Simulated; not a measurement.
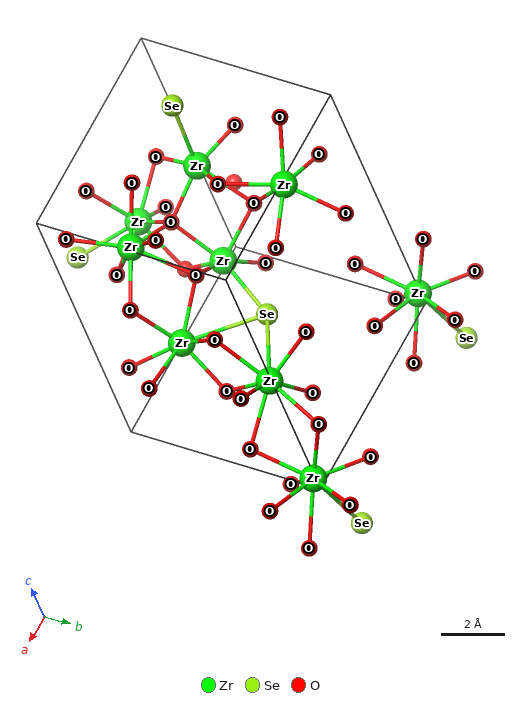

*The structure as given in the input (ball-and-stick view of the cell of the calculation, seen at an oblique angle; bonded neighbours outside the cell are drawn too).*

**Run report: Zr8SeO14, single-point calculation**

System: Zr8SeO14 (defect cell, 23 atoms in the cell).
Method: DFT, PBE, plane waves, PAW, no spin polarisation.

The structure derives from a Materials Project entry.

### The program's output
```
scf.n_extra_bands = 16 over 98 filled bands (N_el = 196.0): the run solves 114 bands
Engine: dft, x86_64-unknown-linux-gnu
Pseudopotentials: kind: paw
Pseudopotential: Zr, paw, valence charge 12, recommended cutoff 420 eV (normal), Zr.paw
Pseudopotential: Se, paw, valence charge 16, recommended cutoff 420 eV (normal), Se.paw
Pseudopotential: O, paw, valence charge 6, recommended cutoff 420 eV (normal), O.paw
Functional definition: PBE
  parameter kappa = 0.804
  parameter beta = 0.06672455060314922
  exchange = pbe_x(kappa = kappa, mu = beta*pi^2/3)
  correlation = pbe_c(beta = beta)
Crystal: 23 atoms, lattice volume = 277.046 Å³
Basis set: ecut = 420 eV, 5393 PW (Γ), exchange–correlation on 100×100×100 points (8 copies of the dense FFT grid, shifted against one another)
Bands: 114, of which v1, the nominal top of the filled ones, is band 98 counted from 1 (97 counted from 0)
Symmetry: 1 space group operations
Space group: P1 (ITA 1), of the structure as read, at distance tolerance 6.5e-5 Å
k-points: 8
Non-local potential: Zr, projectors of the file, l = 0: 3, l = 1: 2, l = 2: 2, l = 3: 2
Non-local potential: Se, projectors of the file, l = 0: 2, l = 1: 2, l = 2: 3, l = 3: 1
Non-local potential: O, projectors of the file, l = 0: 2, l = 1: 2, l = 2: 1
PAW form: soft (Blöchl's): semilocal exchange-correlation on the pseudo side does not see the compensation charge
PAW one-centre angular grid: Zr, 590 points (default); XC on 64 Gauss nodes
PAW one-centre angular grid: Se, 590 points (default); XC on 64 Gauss nodes
PAW one-centre angular grid: O, 110 points (default); XC on 64 Gauss nodes
Initial density: superposition of atomic densities (neutral atoms: chi_scale 0, normalization atom), corrected by the library's trained network
Initial wavefunctions: pseudopotential atomic-orbital guess
Functional: x = pbe(κ = 0.804, μ = 0.2195149727645171), c = pbe(β = 0.06672455060314922)
SCF iter   1: F=—  HF=-46918.803479 eV  |F-HF|=—  |Δ(HF+E_count)|=         —  Δρ=6.28e-3  dr2=1.25e-1  ethr=1.77e-3  ⟨swp⟩=5.1  Hψ=3353  notcnv=0  defer=6
preconditioner: auto → Resta (q_TF=auto, 2.575 Å⁻¹)  ε∞=6.6  [insulator: Δε(μ)=0.549 eV  Ē_g=10.408 eV  σ=0.020 eV  W_gap=1.00  n_scr=64 (ndim 8)  ℏωp=24.6 eV  f_vac=0.002  D(μ)=0.00/eV (n_scr^D=0)  ε∞_Penn≈6.6]
SCF iter   2: F=—  HF=-46918.785512 eV  |F-HF|=—  |Δ(HF+E_count)|=   1.80e-2  Δρ=3.50e-3  dr2=3.56e-2  ethr=6.39e-5  ⟨swp⟩=2.9  Hψ=1794  notcnv=0  defer=77
SCF iter   3: F=—  HF=-46918.782472 eV  |F-HF|=—  |Δ(HF+E_count)|=   3.04e-3  Δρ=1.89e-3  dr2=1.01e-2  ethr=1.82e-5  ⟨swp⟩=2.0  Hψ=1343  notcnv=0  defer=77
SCF iter   4: F=—  HF=-46918.780642 eV  |F-HF|=—  |Δ(HF+E_count)|=   1.83e-3  Δρ=3.85e-4  dr2=3.82e-4  ethr=5.13e-6  ⟨swp⟩=2.0  Hψ=1341  notcnv=0  defer=77
SCF iter   5: F=—  HF=-46918.780639 eV  |F-HF|=—  |Δ(HF+E_count)|=   2.96e-6  Δρ=1.69e-4  dr2=7.67e-5  ethr=1.95e-7  ⟨swp⟩=2.0  Hψ=1555  notcnv=0  defer=77
SCF iter   6: F=—  HF=-46918.780222 eV  |F-HF|=—  |Δ(HF+E_count)|=   4.17e-4  Δρ=6.45e-5  dr2=1.23e-5  ethr=3.91e-8  ⟨swp⟩=2.0  Hψ=1620  notcnv=0  defer=77
SCF iter   7: F=—  HF=-46918.780224 eV  |F-HF|=—  |Δ(HF+E_count)|=   1.95e-6  Δρ=2.45e-5  dr2=1.85e-6  ethr=6.27e-9  ⟨swp⟩=2.0  Hψ=1323  notcnv=0  defer=77
SCF iter   8: F=—  HF=-46918.780224 eV  |F-HF|=—  |Δ(HF+E_count)|=   3.33e-8  Δρ=9.90e-6  dr2=3.18e-7  ethr=9.43e-10  ⟨swp⟩=2.0  Hψ=1555  notcnv=0  defer=77
SCF iter   9: F=-46918.780224 eV  HF=-46918.780224 eV  |F-HF|=9.09e-9  |Δ(HF+E_count)|=   6.52e-8  Δρ=3.83e-6  dr2=4.18e-8  ethr=5.10e-11  ⟨swp⟩=11.4  Hψ=3569  notcnv=0
SCF 1 converged in 9 iterations: F = -46918.780224 eV  dr2 = 4.18e-8
  greatest PAW one-centre occupation: 1.000 electrons in one spin orbital (limit 2), on the Se atom at site 8 (counted from 0), in its partial waves of l = 2
```

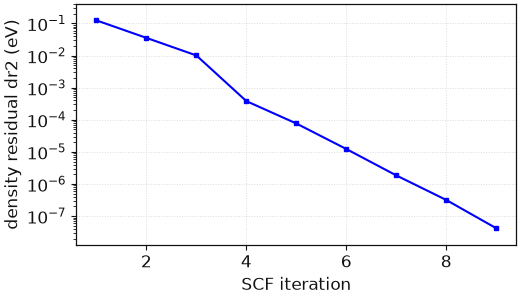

*Convergence of the self-consistent field: density residual dr2 against the SCF iteration.*

The residual falls at every step.

```
SCF converged after 9 iterations
Free energy (F): -46918.780224 eV
Harris-Foulkes:  -46918.780224 eV  (|F-HF|=9.09e-9)
Internal energy: -46918.780224 eV  (E = F + TS)
E sigma→0 (E₀):  -46918.780224 eV
Fermi energy:    14.542254 eV
--- Per-component energies (eV) ---
  E_band       = -911.704840
  E_kinetic    = 5279.011689
  E_local      = -11317.197320  (includes V_loc(G=0)·N_el)
  E_nonlocal   = 684.431488
  E_hartree    = 4162.657151
  E_xc         = -2453.616794
  E_vxc        = -2974.273461  (∫ρ·V_xc dr)
  E_paw        = -27746.669255  (= ΣΔE_a)
  E_vpaw       = -909.026982  (= ΣTr[D̂ρ^β])
  E_aug_tail   = 0.034148  (compensation charges beyond the density's cutoff)
  E_ewald      = -15527.431330
  E_smearing   = -0.000000  (= −TS)
  E_closure    = -0.000000  (closes the sum)
  Σ components = -46918.780224   (vs F -46918.780224, Δ=0.00e0)
--- Forces (eV/Å), atoms counted from 1 ---
  atom   1  Zr     0.00254311    -0.00255329     0.00034469
  atom   2  Zr     0.01107882    -0.00022089    -0.00093257
  atom   3  Zr    -0.00715808    -0.00472138     0.00309162
  atom   4  Zr    -0.00150646     0.00491707     0.00565992
  atom   5  Zr     0.00024297    -0.00485451    -0.01223440
  atom   6  Zr     0.00362240     0.00394959     0.00399404
  atom   7  Zr    -0.00938364    -0.00338943    -0.00073245
  atom   8  Zr    -0.00124869    -0.00067569     0.00190720
  atom   9  Se     0.00098848    -0.00335249    -0.00116865
  atom  10  O      0.00097407     0.00062478     0.00345852
  atom  11  O      0.00040652     0.00176777     0.00038536
  atom  12  O     -0.00280040     0.00262212     0.00192308
  atom  13  O     -0.00050561    -0.00070593    -0.00269972
  atom  14  O      0.00157916     0.00018859    -0.00501972
  atom  15  O     -0.00178379     0.00134811     0.00085143
  atom  16  O      0.00168390    -0.00032192    -0.00418555
  atom  17  O      0.00067044     0.00141502     0.00481787
  atom  18  O      0.00455183    -0.00370741     0.00090500
  atom  19  O     -0.00432930     0.00221703     0.00042861
  atom  20  O      0.00082725    -0.00142378     0.00225677
  atom  21  O      0.00381927     0.00380486    -0.00134712
  atom  22  O     -0.00424582    -0.00020938    -0.00153835
  atom  23  O      0.00000335     0.00333217    -0.00019083
  max |Σ_I F_I| component: 5.10e-5 eV/Å
--- Band table (eV; the first three rows and the last of 8) ---
  k-point 0: bands = ["-36.4088", "-36.1879", "-36.1252", "-36.0973", "-36.0748", "-36.0168", "-36.0004", "-35.7787", "-33.8399", "-33.8337", "-33.8110", "-33.8065", "-33.7990", "-15.0053", "-14.8574", "-14.7886", "-14.7760", "-14.7441", "-14.6935", "-14.4768", "-14.3780", "-14.3316", "-14.2924", "-14.2744", "-14.2295", "-14.2032", "-14.1665", "-14.1314", "-14.1138", "-14.0852", "-14.0600", "-14.0474", "-14.0239", "-14.0015", "-13.9573", "-13.9024", "-13.7701", "-6.4297", "-5.9398", "-5.4870", "-5.3334", "-5.2651", "-5.0904", "-5.0354", "-4.8206", "-4.4445", "-4.4251", "-4.3269", "-4.2709", "-4.1466", "-4.0396", "0.1886", "6.1735", "6.2840", "6.5672", "6.7741", "6.8069", "6.9945", "7.1673", "7.2260", "7.2951", "7.4107", "7.4583", "7.6786", "7.8325", "7.9364", "8.1599", "8.2467", "8.3413", "8.5022", "8.5164", "8.6516", "8.8019", "8.9103", "8.9293", "9.1342", "9.2195", "9.2626", "9.3658", "9.4138", "9.5824", "9.7379", "9.8032", "9.9183", "9.9707", "10.0766", "10.1669", "10.3218", "10.3622", "10.3966", "10.4962", "10.5683", "10.7832", "10.9266", "11.2725", "11.3399", "11.8028", "13.8107", "15.1815", "15.2666", "15.3500", "15.5725", "15.6479", "15.6784", "15.8452", "15.9492", "16.0864", "16.1780", "16.3703", "16.5043", "16.5540", "16.7166", "16.8829", "16.8955"]
  k-point 1: bands = ["-36.4083", "-36.1864", "-36.1242", "-36.0981", "-36.0759", "-36.0174", "-36.0008", "-35.7789", "-33.8399", "-33.8337", "-33.8110", "-33.8066", "-33.7990", "-14.9495", "-14.6945", "-14.6863", "-14.6385", "-14.6084", "-14.5569", "-14.4872", "-14.4459", "-14.4135", "-14.4040", "-14.3100", "-14.2986", "-14.2657", "-14.2339", "-14.2233", "-14.1638", "-14.1328", "-14.1190", "-14.0796", "-14.0446", "-14.0105", "-13.9762", "-13.9252", "-13.7774", "-6.1364", "-5.4862", "-5.4265", "-5.2203", "-5.1194", "-4.8921", "-4.8661", "-4.7864", "-4.6958", "-4.6262", "-4.6040", "-4.5319", "-4.3085", "-4.2856", "0.1904", "6.3043", "6.4513", "6.5856", "6.8422", "7.0173", "7.0773", "7.1286", "7.2101", "7.2657", "7.4079", "7.4869", "7.5330", "7.6641", "7.7533", "7.9593", "8.1414", "8.1757", "8.3933", "8.4624", "8.6209", "8.8105", "8.8919", "9.0015", "9.0570", "9.2407", "9.4131", "9.4460", "9.4842", "9.6091", "9.6643", "9.8267", "9.8569", "10.0157", "10.0675", "10.2007", "10.3267", "10.3691", "10.4151", "10.4502", "10.5946", "10.7809", "10.8842", "11.0254", "11.4827", "11.7017", "14.0805", "14.9276", "15.1476", "15.3534", "15.4525", "15.6729", "15.9301", "16.0190", "16.1581", "16.3254", "16.3268", "16.4872", "16.5598", "16.6359", "16.6964", "16.7830", "16.8699"]
  k-point 2: bands = ["-36.4084", "-36.1867", "-36.1231", "-36.0990", "-36.0762", "-36.0174", "-36.0003", "-35.7788", "-33.8399", "-33.8337", "-33.8110", "-33.8065", "-33.7990", "-14.9729", "-14.8291", "-14.7252", "-14.6877", "-14.6205", "-14.5731", "-14.4367", "-14.4214", "-14.3785", "-14.3592", "-14.3096", "-14.2595", "-14.2402", "-14.2158", "-14.1819", "-14.1462", "-14.1145", "-14.1117", "-14.0731", "-14.0506", "-14.0078", "-13.9859", "-13.9263", "-13.7732", "-6.2239", "-5.8619", "-5.3870", "-5.2643", "-5.0874", "-5.0172", "-4.9207", "-4.8150", "-4.6000", "-4.5004", "-4.4332", "-4.3450", "-4.3174", "-4.2166", "0.1834", "6.3543", "6.4716", "6.5512", "6.7208", "6.8433", "6.9968", "7.0948", "7.2194", "7.3607", "7.4371", "7.5625", "7.7360", "7.8286", "7.9711", "8.0693", "8.0966", "8.2705", "8.3142", "8.3814", "8.5928", "8.5960", "8.8473", "9.0049", "9.0783", "9.2457", "9.3833", "9.4543", "9.5905", "9.6027", "9.6932", "9.7811", "9.7934", "9.9947", "10.0942", "10.1201", "10.2492", "10.2605", "10.3464", "10.4188", "10.5719", "10.7376", "10.9875", "11.2072", "11.3716", "11.6917", "14.1274", "14.7754", "15.1307", "15.3733", "15.6128", "15.7617", "15.8762", "15.9606", "16.0569", "16.1016", "16.2685", "16.4327", "16.5215", "16.6181", "16.7264", "16.8850", "17.0185"]
  k-point 7: bands = ["-36.4082", "-36.1867", "-36.1220", "-36.1001", "-36.0753", "-36.0183", "-36.0005", "-35.7788", "-33.8400", "-33.8337", "-33.8110", "-33.8065", "-33.7990", "-14.9255", "-14.7411", "-14.6623", "-14.6246", "-14.6147", "-14.5339", "-14.5167", "-14.4744", "-14.4003", "-14.3944", "-14.3371", "-14.3174", "-14.2999", "-14.2472", "-14.1781", "-14.1407", "-14.1231", "-14.1049", "-14.0801", "-14.0376", "-13.9967", "-13.9866", "-13.9190", "-13.7830", "-6.1025", "-5.5301", "-5.4754", "-5.2637", "-5.2064", "-4.9889", "-4.8359", "-4.7986", "-4.7342", "-4.6244", "-4.5463", "-4.4544", "-4.2331", "-4.1765", "0.1897", "6.2581", "6.3674", "6.6114", "6.8311", "6.9517", "7.0953", "7.2429", "7.3563", "7.3800", "7.4928", "7.5471", "7.6823", "7.7188", "7.9342", "8.0108", "8.1745", "8.2813", "8.3000", "8.4462", "8.5545", "8.6180", "8.7040", "8.8824", "8.9973", "9.0934", "9.2325", "9.2961", "9.3545", "9.4049", "9.5953", "9.7653", "9.9158", "10.0106", "10.0903", "10.1614", "10.2754", "10.5143", "10.5324", "10.5770", "10.6589", "10.8556", "10.9385", "11.1483", "11.4015", "11.7759", "13.8774", "14.8758", "15.0190", "15.2480", "15.4631", "15.7578", "15.8760", "15.9839", "15.9917", "16.2558", "16.3039", "16.4548", "16.6158", "16.6171", "16.7226", "16.8079", "16.9513"]
```

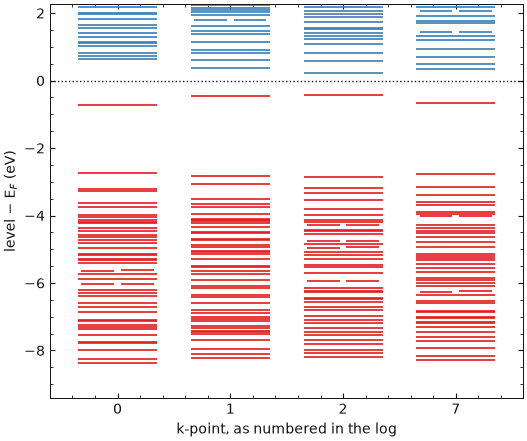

*Kohn–Sham levels near the Fermi level (dotted) at the few k-points that the log prints; levels within 0.02 eV of each other stand side by side.*

Among these points the highest filled and lowest empty levels are 0.65 eV apart; the gap on the full mesh, 0.47 eV, has an edge at a point that isn't printed.

The run was set up as follows.

### The input
```yaml
crystal:
  lattice:
    - [0.0, -7.2420010012, 0.0]
    - [7.2420010012, 0.0, 0.0]
    - [-3.6210005006, 3.6210005006, 5.2824378385]
  atoms:
    - { symbol: Zr, position: [-0.0045094008, -0.0207752788, 0.0398704833] }
    - { symbol: Zr, position: [0.4542374024, -0.0096978205, -0.0292469882] }
    - { symbol: Zr, position: [-0.0386781065, 0.4658181507, -0.0229172659] }
    - { symbol: Zr, position: [0.4575714255, 0.5152825534, -0.0657076966] }
    - { symbol: Zr, position: [0.459449346, 0.4146403279, 0.4534199518] }
    - { symbol: Zr, position: [0.955478503, 0.5051448379, 0.5243668309] }
    - { symbol: Zr, position: [0.4760671231, 0.023518805, 0.5493833401] }
    - { symbol: Zr, position: [0.9656317481, -0.0522033002, 0.4724047661] }
    - { symbol: Se, position: [0.5887739803, 0.6829886286, 0.3848128793] }
    - { symbol: O, position: [0.8889338137, 0.5684020831, 0.2505297104] }
    - { symbol: O, position: [0.3807614239, 0.0681615873, 0.2495894547] }
    - { symbol: O, position: [1.0242912819, 0.1951690117, 0.3834947782] }
    - { symbol: O, position: [0.6844359794, 1.0306541421, 0.882799045] }
    - { symbol: O, position: [0.0935631099, 0.8744057037, 0.7638788486] }
    - { symbol: O, position: [0.5983534996, 0.3631374377, 0.7468336273] }
    - { symbol: O, position: [0.1617246616, 0.5198424519, 0.8681156186] }
    - { symbol: O, position: [0.3345016508, 0.6173841865, 0.6734048709] }
    - { symbol: O, position: [0.8216969309, 0.6262462297, 0.7626916787] }
    - { symbol: O, position: [0.3268326356, 0.1404544709, 0.760529914] }
    - { symbol: O, position: [0.8266551743, 0.1484668882, 0.6394192969] }
    - { symbol: O, position: [0.1461238509, 0.3060383446, 0.1353932915] }
    - { symbol: O, position: [0.6709558952, 0.8385500394, 0.12395102] }
    - { symbol: O, position: [0.1307427618, 0.8319652096, 0.2601719251] }
basis:
  ecutwfc: 420
  xc_grid: 2
kpoints:
  mp_grid: { grid: [2, 2, 2], shift: [0.0, 0.0, 0.0] }
hamiltonian:
  xc: pbe
scf:
  occupations: { method: gaussian, width: 0.02 }
  n_extra_bands: 16
output:
  forces: true
  eigenvalues: true
accuracy: medium
```

Command:
```bash
dft run input.yaml --threads 4 --pin off --max-ram 10240MiB --backend cpu --events-out ev --progress --plain --runs-dir out
```

### Key numbers

| quantity | value |
| --- | --- |
| outcome | converged |
| electrons treated | 196 |
| free energy | −46918.7802 eV |
| Fermi energy | 14.542 eV |
| gap on the k-point mesh | 0.47 eV |
| largest force (length of the vector) | 0.013 eV/Å |
| hardware | 4 threads of AMD EPYC (Zen 3), 189 GiB of memory available, shared host |
| wall time | 17 s (CPU time 40 s) |
| peak memory | 1.1 GiB |

### Notes

Settings chosen away from the usual ones: accuracy set to medium; scf.n_extra_bands set to 16.
